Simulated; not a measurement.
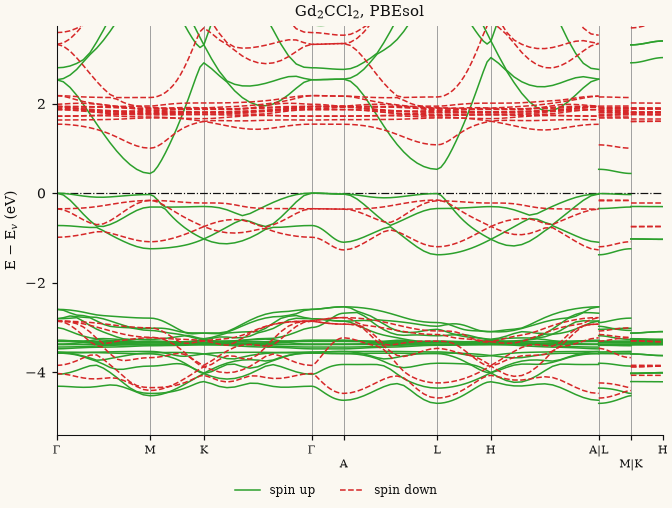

Band structure. Energies are counted from the top of the valence band.

What lattice type does the k path imply?

A hexagonal (primitive) lattice: the path Γ–M–K–Γ–A–L–H–A|L–M|K–H runs through the special points of its Brillouin zone.

System: Gd₂CCl₂, space group P-3m1 (No. 164), 5 atoms in the cell.

```cif
data_structure
_symmetry_space_group_name_H-M 'P 1'
_symmetry_Int_Tables_number 1
_cell_length_a 3.7633
_cell_length_b 3.7633
_cell_length_c 9.4593
_cell_angle_alpha 90.000
_cell_angle_beta 90.000
_cell_angle_gamma 120.000
_cell_volume 116.02
loop_
_atom_site_label
_atom_site_type_symbol
_atom_site_fract_x
_atom_site_fract_y
_atom_site_fract_z
_atom_site_occupancy
Gd1 Gd 0.66667 0.33333 0.64525 1
Gd2 Gd 0.33333 0.66667 0.35475 1
Cl1 Cl 0.66667 0.33333 0.16570 1
Cl2 Cl 0.33333 0.66667 0.83430 1
C1 C 0.00000 0.00000 0.50000 1
```

Method: PBEsol, built-in PAW, collinear spin, ferromagnetic start, no spin-orbit coupling, 8×8×3 k mesh, 420 eV cutoff.

Metal, semiconductor or insulator, and what is the gap?

The bands leave a gap. The gap along this path is 0.44 eV, from the valence-band top at Γ to the conduction-band bottom at M; the smallest direct gap within one spin, at M, is only slightly larger at 0.47 eV. The top filled level has spin up and the bottom empty one spin up.

The run ends ferromagnetic, with 14.00 μB a cell. Spin-orbit coupling is left out, which matters for Gd. The magnetic state is the one that this start led to; another may lie lower. The PAW data sets were made with another functional. Semilocal functionals put the empty 4f levels of Gd too low. LDA, GGA and most meta-GGA functionals understate gaps. The cell is at −3 GPa in this functional.

Time and hardware: the PBEsol band structure behind this (5 atoms in its input) took 40 s (wall time) on 2 threads of Arm Neoverse V1, with a peak memory of 0.73 GiB. Command: `dft run input.yaml --threads 2 --pin off --max-ram 5632MiB --backend cpu --events-out ev --progress --plain --runs-dir out`. The host was shared with other jobs. The program was a development build.
